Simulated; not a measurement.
# How SiMo3 absorbs and reflects light

What colour and refractive index does SiMo3 have at this level of theory?

Calculated with an electronic-structure code; DFT, PBE, plane-wave PAW, default files, scalar-relativistic, independent-particle optical response without local fields.

### 1. The structure

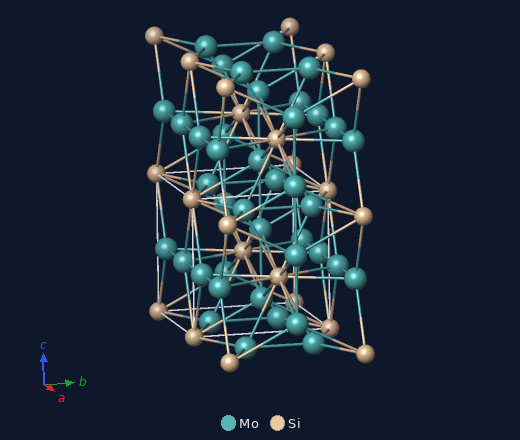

Start, viewed slightly off an axis; molybdenum teal, silicon light orange. 2×1×2 cells are drawn. Some periodic images of atoms are drawn too.

### 2. Ground state and bands

First the ground state: is it a metal or has it a gap?

This step: DFT, PBE, plane-wave PAW, default files, scalar-relativistic, ground state.

input.yaml reads:

```yaml
crystal:
  lattice:
    - [4.889, 0.0, 0.0]
    - [0.0, 4.889, 0.0]
    - [0.0, 0.0, 4.889]
  atoms:
    - { symbol: Mo, position: [0.0, 0.5, 0.25] }
    - { symbol: Mo, position: [0.0, 0.5, 0.75] }
    - { symbol: Mo, position: [0.5, 0.25, 0.0] }
    - { symbol: Mo, position: [0.75, 0.0, 0.5] }
    - { symbol: Mo, position: [0.5, 0.75, 0.0] }
    - { symbol: Mo, position: [0.25, 0.0, 0.5] }
    - { symbol: Si, position: [0.5, 0.5, 0.5] }
    - { symbol: Si, position: [0.0, 0.0, 0.0] }
kpoints:
  mp_grid: { grid: [5, 5, 5] }
  band_path:
    path:
      - [[0.0, 0.0, 0.0], [0.0, 0.5, 0.0], [0.5, 0.5, 0.0], [0.0, 0.0, 0.0], [0.5, 0.5, 0.5], [0.0, 0.5, 0.0]]
      - [[0.5, 0.5, 0.0], [0.5, 0.5, 0.5]]
    npoints: 10
scf:
  occupations: { method: fermi_dirac, width: 0.05 }
  n_extra_bands: 12
hamiltonian:
  xc: pbe
  pseudopotentials: { kind: paw }
output:
  forces: true
  stress: true
  populations: true
  write_bands: true
  write_density: true
  write_potential: true
  elf: true
  volumetric_format: npy
```

Command:

```bash
dft run input.yaml --threads 4 --pin off --max-ram 8192MiB --backend cpu --events-out ev --progress --plain --runs-dir out
```

Numbers of over 12 decimals in the logs are rounded to 6 here.

What it wrote:

```text
scf.n_extra_bands = 12 over 46 filled bands (N_el = 92.0): the run solves 58 bands
Engine: dft, aarch64-unknown-linux-gnu
Pseudopotentials: kind: paw
Pseudopotential: Mo, paw, valence charge 14, recommended cutoff 420 eV (normal), Mo.paw
Pseudopotential: Si, paw, valence charge 4, recommended cutoff 420 eV (normal), Si.paw
Functional definition: PBE
  parameter kappa = 0.804
  parameter beta = 0.066725
  exchange = pbe_x(kappa = kappa, mu = beta*pi^2/3)
  correlation = pbe_c(beta = beta)
Crystal: 8 atoms, lattice volume = 116.858 Å³
Basis set: ecut = 420 eV, 2301 PW (Γ), exchange–correlation on 72×72×72 points (8 copies of the dense FFT grid, shifted against one another)
Bands: 58, of which v1, the nominal top of the filled ones, is band 46 counted from 1 (45 counted from 0)
Symmetry: 48 space group operations
Space group: Pm-3n (ITA 223), of the structure as read, at distance tolerance 4.9e-5 Å
k-points: 10 of 125
Non-local potential: Mo, projectors of the file, l = 0: 3, l = 1: 2, l = 2: 2, l = 3: 1
Non-local potential: Si, projectors of the file, l = 0: 2, l = 1: 2, l = 2: 2
PAW form: soft (Blöchl's): semilocal exchange-correlation on the pseudo side does not see the compensation charge
PAW one-centre angular grid: Mo, 590 points (default); XC on 64 Gauss nodes
PAW one-centre angular grid: Si, 110 points (default); XC on 64 Gauss nodes
Initial density: superposition of atomic densities (neutral atoms: chi_scale 0, normalization atom), corrected by the library's trained network
Initial wavefunctions: pseudopotential atomic-orbital guess
Functional: x = pbe(κ = 0.804, μ = 0.219515), c = pbe(β = 0.066725)
SCF iter   1: F=—  HF=-31010.379109 eV  |F-HF|=—  |Δ(HF+E_count)|=         —  Δρ=3.58e-3  dr2=6.37e-3  ethr=1.77e-3  ⟨swp⟩=5.8  Hψ=2040  notcnv=0  defer=3
preconditioner: auto → Resta (q_TF=auto, 2.622 Å⁻¹)  ε∞=18.1  [insulator: Δε(μ)=0.187 eV  Ē_g=5.505 eV  σ=0.050 eV  W_gap=0.73  n_scr=32 (ndim 8)  ℏωp=22.8 eV  f_vac=0.000  D(μ)=2.46/eV (n_scr^D=18)  ε∞_Penn≈18.1]
SCF iter   2: F=—  HF=-31010.381433 eV  |F-HF|=—  |Δ(HF+E_count)|=   2.32e-3  Δρ=2.04e-3  dr2=2.05e-3  ethr=6.92e-6  ⟨swp⟩=2.8  Hψ=1096  notcnv=0  defer=5
SCF iter   3: F=—  HF=-31010.381878 eV  |F-HF|=—  |Δ(HF+E_count)|=   4.45e-4  Δρ=2.34e-4  dr2=2.75e-5  ethr=2.22e-6  ⟨swp⟩=2.0  Hψ=758  notcnv=0  defer=5
SCF iter   4: F=—  HF=-31010.381875 eV  |F-HF|=—  |Δ(HF+E_count)|=   3.80e-6  Δρ=4.52e-5  dr2=1.11e-6  ethr=2.98e-8  ⟨swp⟩=2.1  Hψ=975  notcnv=0  defer=5
iter 5 did not close the SCF: its close was put off for the readings that it lacked (scf_convergence_deferred on its scf_iter line)
SCF iter   5: F=-31010.381875 eV  HF=-31010.381875 eV  |F-HF|=1.19e-8  |Δ(HF+E_count)|=   1.11e-7  Δρ=8.20e-6  dr2=3.00e-8  ethr=1.21e-9  ⟨swp⟩=2.6  Hψ=1008  notcnv=0  defer=5
SCF iter   6: F=-31010.381875 eV  HF=-31010.381875 eV  |F-HF|=3.64e-11  |Δ(HF+E_count)|=   1.28e-8  Δρ=9.11e-7  dr2=6.05e-10  ethr=3.26e-11  ⟨swp⟩=9.6  Hψ=3001  notcnv=0
SCF 1 converged in 6 iterations: F = -31010.381875 eV  dr2 = 6.05e-10
  greatest PAW one-centre occupation: 0.998 electrons in one spin orbital (limit 2), on the Mo atom at site 4 (counted from 0), in its partial waves of l = 0
NSCF: frozen V_eff on 62 k-points
SCF converged after 6 iterations
Free energy (F): -31010.381875 eV
Harris-Foulkes:  -31010.381875 eV  (|F-HF|=3.64e-11)
Internal energy: -31010.359522 eV  (E = F + TS)
E sigma→0 (E₀):  -31010.370698 eV
Entropy (-TS):   -0.022353 eV (-2.794 meV/atom)
Fermi energy:    19.772565 eV
--- Per-component energies (eV) ---
  E_band       = -344.137307
  E_kinetic    = 2745.861392
  E_local      = -5516.846494  (includes V_loc(G=0)·N_el)
  E_nonlocal   = 908.719240
  E_hartree    = 1933.322408
  E_xc         = -1218.315926
  E_vxc        = -1477.253078  (∫ρ·V_xc dr)
  E_paw        = -20235.067833  (= ΣΔE_a)
  E_vpaw       = -871.262719  (= ΣTr[D̂ρ^β])
  E_aug_tail   = 0.000337  (compensation charges beyond the density's cutoff)
  E_ewald      = -9628.032645
  E_smearing   = -0.022353  (= −TS)
  E_closure    = 0.000000  (closes the sum)
  Σ components = -31010.381875   (vs F -31010.381875, Δ=0.00e0)
--- Forces (eV/Å), atoms counted from 1 ---
  atom   1  Mo    -0.00000000     0.00000000    -0.00000000
  atom   2  Mo    -0.00000000     0.00000000     0.00000000
  atom   3  Mo     0.00000000     0.00000000     0.00000000
  atom   4  Mo     0.00000000    -0.00000000     0.00000000
  atom   5  Mo    -0.00000000    -0.00000000     0.00000000
  atom   6  Mo     0.00000000     0.00000000     0.00000000
  atom   7  Si    -0.00000000    -0.00000000     0.00000000
  atom   8  Si    -0.00000000     0.00000000     0.00000000
  max |Σ_I F_I| component: 2.20e-17 eV/Å
--- Stress (GPa, compression-positive) ---
        2.036552       0.000000       0.000000
        0.000000       2.036552       0.000000
        0.000000       0.000000       2.036552
  P = ⅓ Tr σ = 2.0366 GPa (20.366 kbar)
--- Band table (eV; the first three rows and the last of 10) ---
  k-point 0: bands = [... 42 lower, 18.1779, 18.1779, 20.9901, 20.9901, 20.9901, 21.8037, 22.1114, 22.1114, ... 8 higher]
  k-point 1: bands = [... 42 lower, 18.2879, 18.3717, 20.3588, 20.7714, 20.7714, 21.6205, 21.7730, 21.8788, ... 8 higher]
  k-point 2: bands = [... 42 lower, 18.0662, 18.2469, 19.4609, 20.6504, 20.6504, 20.9258, 21.2631, 21.3579, ... 8 higher]
  k-point 9: bands = [... 42 lower, 18.0938, 18.2505, 18.2505, 18.3553, 19.2442, 19.2442, 20.8953, 20.8953, ... 8 higher]
--- Löwdin populations: 8 sites ---
  site symbol       q [e]
     0     Mo     13.8778
     1     Mo     13.8778
     2     Mo     13.8778
     3     Mo     13.8778
     4     Mo     13.8778
     5     Mo     13.8778
     6     Si      4.0920
     7     Si      4.0920
  spilling = 0.005971 (of n_electrons = 92.000000)
```

Elapsed: 3.2 s, on 4 threads of Arm Neoverse V2, shared host; peak memory 0.55 GiB; 12 s of CPU time.

Read-outs, printed or worked out from the files:

- free energy: -31010.3819 eV
- Fermi energy: 19.77 eV
- electrons: 92
- symmetry operations: 48
- pressure: 2.037 GPa
- volume: 116.9 Å³
- gap on the path: 0 eV

There are states at the Fermi level within the smearing, so the occupations stay smeared and the carriers get a Drude term. The cell is left with a pressure of 2.0 GPa, as it stands unrelaxed at this level.

Electronic bands along the path, in eV, zero at the Fermi level; # counts the bands kept:

| point | #19 | #20 | #21 | #22 | #23 | #24 | #25 | #26 |
| --- | --- | --- | --- | --- | --- | --- | --- | --- |
| Γ | -1.59 | -1.59 | 1.22 | 1.22 | 1.22 | 2.03 | 2.34 | 2.34 |
| X | -1.73 | -1.73 | 0.20 | 0.20 | 0.90 | 0.90 | 1.48 | 1.48 |
| M | -1.13 | -0.92 | -0.92 | -0.81 | -0.71 | -0.53 | -0.16 | 0.20 |
| Γ | -1.59 | -1.59 | 1.22 | 1.22 | 1.22 | 2.03 | 2.34 | 2.34 |
| R | -1.24 | -1.24 | -1.24 | -1.24 | -1.24 | -1.24 | 1.23 | 1.23 |
| X | -1.73 | -1.73 | 0.20 | 0.20 | 0.90 | 0.90 | 1.48 | 1.48 |
| jump to M | -1.13 | -0.92 | -0.92 | -0.81 | -0.71 | -0.53 | -0.16 | 0.20 |
| R | -1.24 | -1.24 | -1.24 | -1.24 | -1.24 | -1.24 | 1.23 | 1.23 |

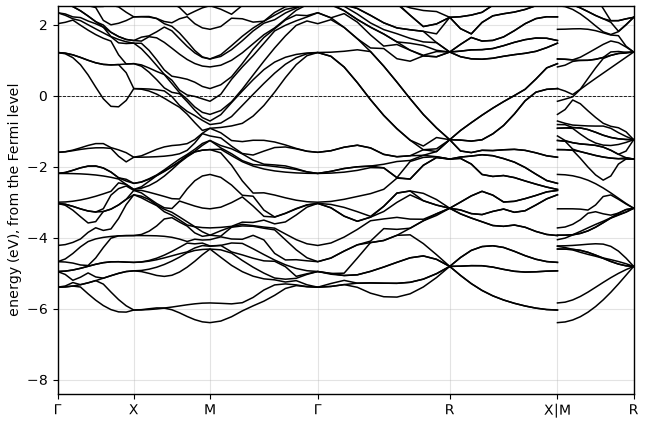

Electronic bands along the path.

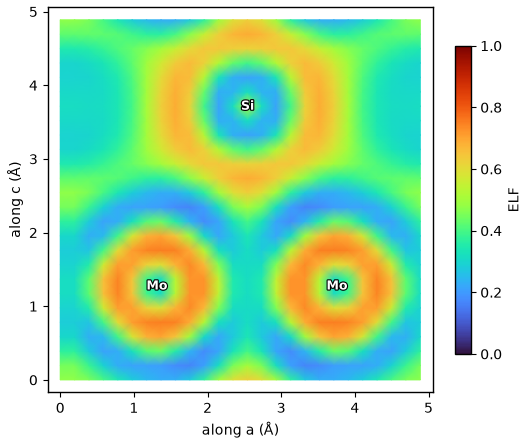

ELF in the ac plane at fractional y = 0.000, with atoms of Mo and Si within 0.2 Å of it. It is the smooth field of the valence electrons, not physical close to the nuclei. The map starts off the cell's origin, so that atoms lie inside it.

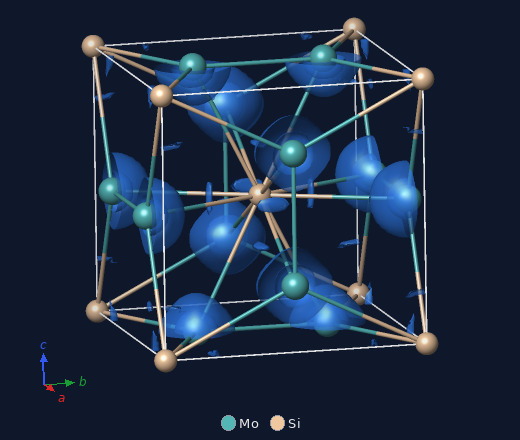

Surface of ELF = 0.68.

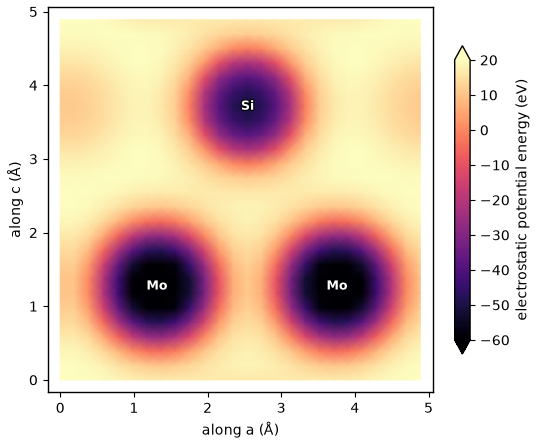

Electrostatic potential energy in the ac plane at fractional y = 0.000, with atoms of Mo and Si within 0.2 Å of it. With pseudopotentials it is smooth inside the atoms' cores, unlike the true potential. The map starts off the cell's origin, so that atoms lie inside it.

### 3. Spectrum

The spectrum is a sum over vertical transitions between filled and empty bands at the fixed density, so many empty bands are needed.

This step: DFT, PBE, plane-wave PAW, default files, scalar-relativistic, independent-particle optical response without local fields.

input.yaml, the sections that differ from step 2:

```yaml
kpoints:
  mp_grid: { grid: [5, 5, 5] }
scf:
  occupations: { method: fermi_dirac, width: 0.05 }
output:
  optics:
    e_range: [0, 14]
    de: 0.05
    sigma: 0.15
    drude_damping: 0.05
    nscf_kmesh: { grid: [6, 6, 6] }
    bands: { spectra_wanted_up_to: 14 }
# crystal, hamiltonian: as in step 2
```

What it wrote:

```text
[...]
Crystal: 8 atoms, lattice volume = 116.858 Å³
Basis set: ecut = 420 eV, 2301 PW (Γ)
Bands: 56, of which v1, the nominal top of the filled ones, is band 46 counted from 1 (45 counted from 0)
[... 1 set-up line as in the run before ...]
[...]
k-points: 10 of 125
[...]
SCF iter   1: F=—  HF=-31010.379023 eV  |F-HF|=—  |Δ(HF+E_count)|=         —  Δρ=3.57e-3  dr2=6.29e-3  ethr=1.77e-3  ⟨swp⟩=5.8  Hψ=1955  notcnv=0
[...]
SCF iter   7: F=-31010.381886 eV  HF=-31010.381886 eV  |F-HF|=7.28e-12  |Δ(HF+E_count)|=  2.00e-10  Δρ=1.18e-7  dr2=7.39e-12  ethr=1.00e-12  ⟨swp⟩=5.0  Hψ=1822  notcnv=0
SCF 1 converged in 7 iterations: F = -31010.381886 eV  dr2 = 7.39e-12
[...]
NSCF: frozen V_eff on 20 k-points
output.optics: what the bands over the 97 summed would add to eps1, eps2 and the energy-loss function is held between a lower and an upper bound (8 Lanczos steps). eps1, eps2 and their loss function (loss_summed_bands) are given on every row as the summed bands alone make them. Along an axis, on a row where the two bounds hold the loss function to about 1 % of the greater of itself and 0.5 % of |1/eps|, its cell (loss_completed) is given, with the completed eps1 and eps2 that it is formed of (a cell that is left empty reads nan in the table and null in the record). The two bounds hold it so along every axis on all 280 rows up to 14.000 eV. [rest of the remark cut]
SCF converged after 7 iterations
Free energy (F): -31010.381886 eV
[...]
Internal energy: -31010.359533 eV  (E = F + TS)
E sigma→0 (E₀):  -31010.370709 eV
Entropy (-TS):   -0.022353 eV (-2.794 meV/atom)
Fermi energy:    19.772550 eV
[...]
--- Band table (eV; the first three rows and the last of 10) ---
  k-point 0: bands = [... 42 lower, 18.1779, 18.1779, 20.9901, 20.9901, 20.9901, 21.8036, 22.1114, 22.1114, ... 6 higher]
  k-point 1: bands = [... 42 lower, 18.2879, 18.3717, 20.3588, 20.7714, 20.7714, 21.6205, 21.7730, 21.8788, ... 6 higher]
  k-point 2: bands = [... 42 lower, 18.0662, 18.2469, 19.4609, 20.6504, 20.6504, 20.9258, 21.2631, 21.3578, ... 6 higher]
  k-point 9: bands = [... 42 lower, 18.0938, 18.2505, 18.2505, 18.3552, 19.2442, 19.2442, 20.8953, 20.8953, ... 6 higher]
```

It took 68 s on 4 threads; peak memory 1.5 GiB.

Numbers from this step:

| Quantity | Value |
| --- | --- |
| main peak of the optical conductivity above 1 eV, first axis | 3.979 eV |
| Drude plasma energy, first axis | 5.700 eV |
| bands summed | 97 |
| spectra valid up to | 20.05 eV |
| program's estimate of the k-sum error in Im epsilon | 0.06 % |
| electrons in the f-sum | 67.53 |

The Im ε, any direction by photon energy; read off at these points:

| photon energy (eV) | Im ε, any direction |
| --- | --- |
| 0.50 | 96.9 |
| 1.00 | 37.5 |
| 1.50 | 31.2 |
| 1.80 | 34.8 |
| 2.00 | 33.9 |
| 2.50 | 32.8 |
| 3.00 | 24.9 |
| 3.50 | 21.7 |
| 4.00 | 24.1 |
| 4.50 | 16.8 |
| 5.00 | 11.9 |
| 5.50 | 10.8 |
| 6.00 | 10.6 |
| 6.50 | 9.52 |
| 7.00 | 7.04 |
| 7.50 | 7.31 |
| 8.00 | 5.46 |
| 8.50 | 5.01 |
| 9.00 | 3.87 |
| 9.50 | 3.61 |
| 10.00 | 3.58 |
| 10.50 | 3.47 |
| 11.00 | 3.27 |
| 11.50 | 3.32 |
| 12.00 | 2.81 |
| 12.50 | 2.40 |
| 13.00 | 1.94 |
| 13.50 | 1.52 |
| 14.00 | 1.72 |

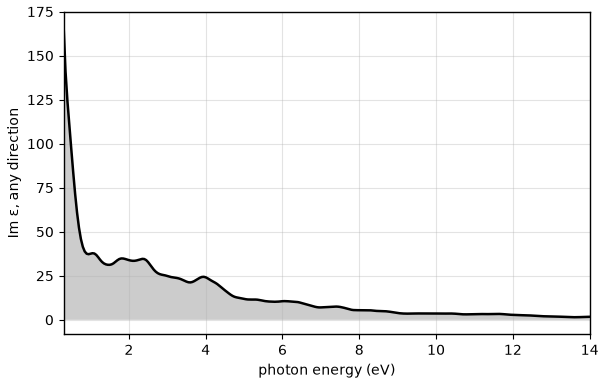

Im ε, any direction, plotted against photon energy.

Re ε, any direction against photon energy:

| photon energy (eV) | Re ε, any direction |
| --- | --- |
| 1 | -8.52 |
| 2 | 5.93 |
| 3 | -1.28 |
| 4 | -4.54 |
| 5 | -6.25 |
| 6 | -4.10 |
| 7 | -4.52 |
| 8 | -4.14 |
| 9 | -3.85 |
| 10 | -2.39 |
| 11 | -1.95 |
| 12 | -2.39 |
| 13 | -2.03 |
| 14 | -1.34 |

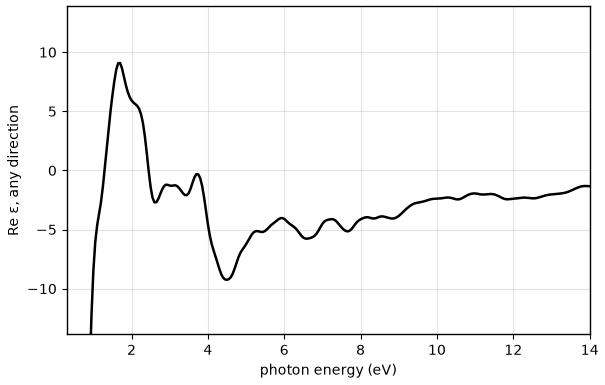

Re ε, any direction, plotted against photon energy. Below 1 eV the curve runs off the scale.

The reflectivity at normal incidence, any direction has structure finer than the step of the table below, so its rows give means over 0.5 eV, whole bins alone (the curve runs from 0.3 to 14 eV). Peaks (eV: height): 2.50: 62.0, 4.50: 63.8, 6.70: 57.9, 7.70: 57.8, 8.95: 56.7, 12.65: 52.2.

Table of reflectivity at normal incidence, any direction by photon energy; means over each step:

| photon energy (eV) | reflectivity at normal incidence, any direction (%) |
| --- | --- |
| 1.0 | 69.5 |
| 1.5 | 59.0 |
| 2.0 | 59.5 |
| 2.5 | 61.1 |
| 3.0 | 58.1 |
| 3.5 | 56.5 |
| 4.0 | 59.8 |
| 4.5 | 63.3 |
| 5.0 | 58.3 |
| 5.5 | 55.2 |
| 6.0 | 53.3 |
| 6.5 | 56.8 |
| 7.0 | 54.8 |
| 7.5 | 55.3 |
| 8.0 | 54.8 |
| 8.5 | 54.1 |
| 9.0 | 55.5 |
| 9.5 | 49.3 |
| 10.0 | 46.2 |
| 10.5 | 46.3 |
| 11.0 | 43.5 |
| 11.5 | 44.2 |
| 12.0 | 48.7 |
| 12.5 | 50.8 |
| 13.0 | 51.1 |
| 13.5 | 49.9 |

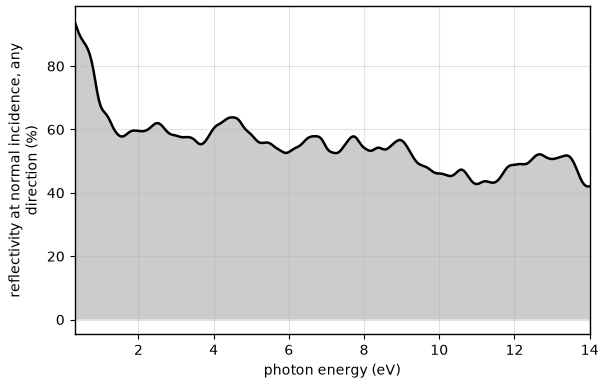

Reflectivity at normal incidence, any direction against photon energy.

Loss function −Im 1/ε at q → 0, any direction against energy loss; read off at these points:

| energy loss (eV) | loss function −Im 1/ε at q → 0, any direction |
| --- | --- |
| 1 | 0.0253 |
| 2 | 0.0286 |
| 3 | 0.0401 |
| 4 | 0.0400 |
| 5 | 0.0659 |
| 6 | 0.0822 |
| 7 | 0.101 |
| 8 | 0.116 |
| 9 | 0.130 |
| 10 | 0.193 |
| 11 | 0.226 |
| 12 | 0.206 |
| 13 | 0.246 |
| 14 | 0.362 |

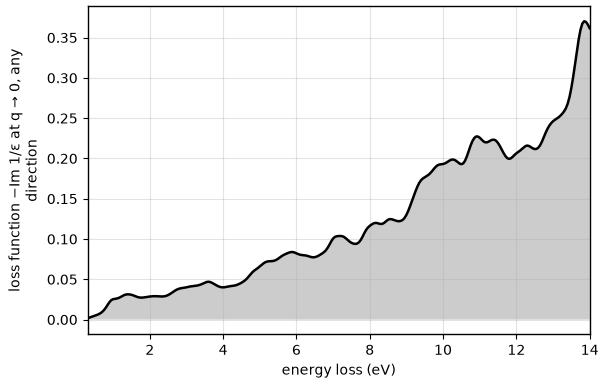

Loss function −Im 1/ε at q → 0, any direction, plotted against energy loss.

Values under 1 per cm are given as 1. Table of absorption coefficient, any direction by photon energy:

| photon energy (eV) | absorption coefficient, any direction (1/cm) |
| --- | --- |
| 1.00 | 4.9e5 |
| 2.00 | 7.6e5 |
| 3.00 | 1.1e6 |
| 4.00 | 1.5e6 |
| 5.00 | 1.6e6 |
| 6.00 | 1.7e6 |
| 7.00 | 1.8e6 |
| 8.00 | 1.9e6 |
| 9.00 | 2.0e6 |
| 10.00 | 1.9e6 |
| 11.00 | 1.9e6 |
| 12.00 | 2.1e6 |
| 13.00 | 2.0e6 |
| 14.00 | 1.9e6 |

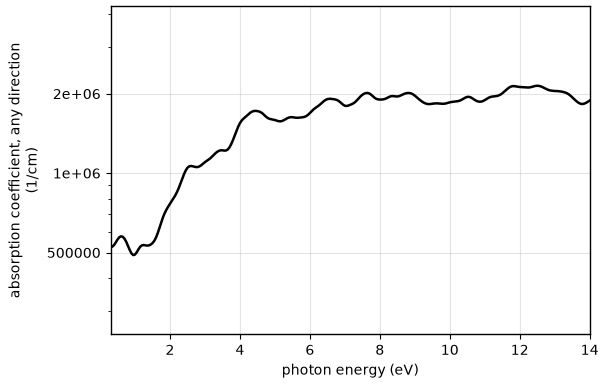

Absorption coefficient, any direction, plotted against photon energy.

From ε follow the optical constants at some laser and lamp lines:

| wavelength (nm) | n | k | R (%) | 1/α |
| --- | --- | --- | --- | --- |
| 1550 | 3.17 | 6.541 | 78.9 | 19 nm |
| 800 | 4.47 | 3.524 | 57.8 | 18 nm |
| 633 | 4.52 | 3.779 | 59.6 | 13 nm |
| 532 | 4.36 | 3.960 | 60.7 | 11 nm |
| 450 | 3.50 | 3.775 | 59.4 | 9.5 nm |
| 405 | 3.41 | 3.593 | 57.9 | 9.0 nm |
| 308 | 3.11 | 3.835 | 60.6 | 6.4 nm |

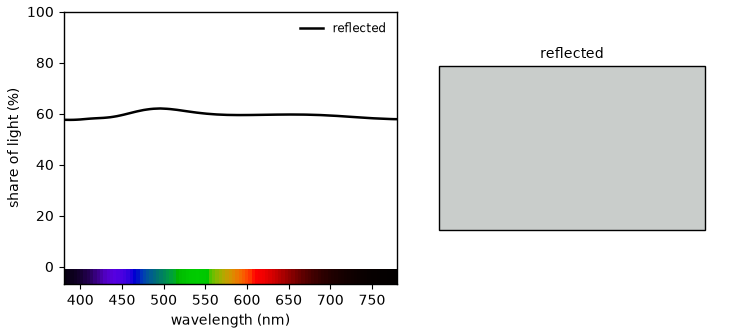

Light reflected across the visible range, with the colour that it makes of daylight (sRGB).

In reflection the computed colour is light grey: x = 0.311, y = 0.331, luminous reflectivity 60 %.

### 4. Results

- gap on the path: 0 eV
- main peak of the optical conductivity above 1 eV, first axis: 3.98 eV
- Drude plasma energy, first axis: 5.70 eV

What this shows: At this level (PBE, independent particles) SiMo3 is a metal with a Drude plasma energy of 5.7 eV; it reflects 60 % at 550 nm. Along x the bare Drude plasma energy is 5.7 eV; Re ε first rises through zero at 1.29 eV, far lower, because interband transitions screen the carriers. Im ε is 33 there, so the loss peak at that energy is weak. In reflection the computed colour is light grey: x = 0.311, y = 0.331, luminous reflectivity 60 %. In the base run ε includes the program's bounded estimate of what the bands above those summed add. The carriers' damping of 0.05 eV is typed, not computed; at 0.8 eV the carriers give 8 % of Im ε along the first axis; the rest comes from the sum over bands, which at low energy also holds close bands and the noise of the mesh. The Fermi-Dirac width of 0.05 eV acts as an electron temperature of 580 K in the carriers' term. Besides steps told in other documents, this task had 1 step that ran out of time; those not told in a step above aren't shown.

[Logs are printed without paths, hosts, clocks, repeated set-up lines and the standing remarks that a program may print on its own settings, such as how far it seeks lower states.]

[Hosts, paths, dates, database ids (printed as entryN), source tags and the programs' standing remarks are cut or masked in the printed files.]
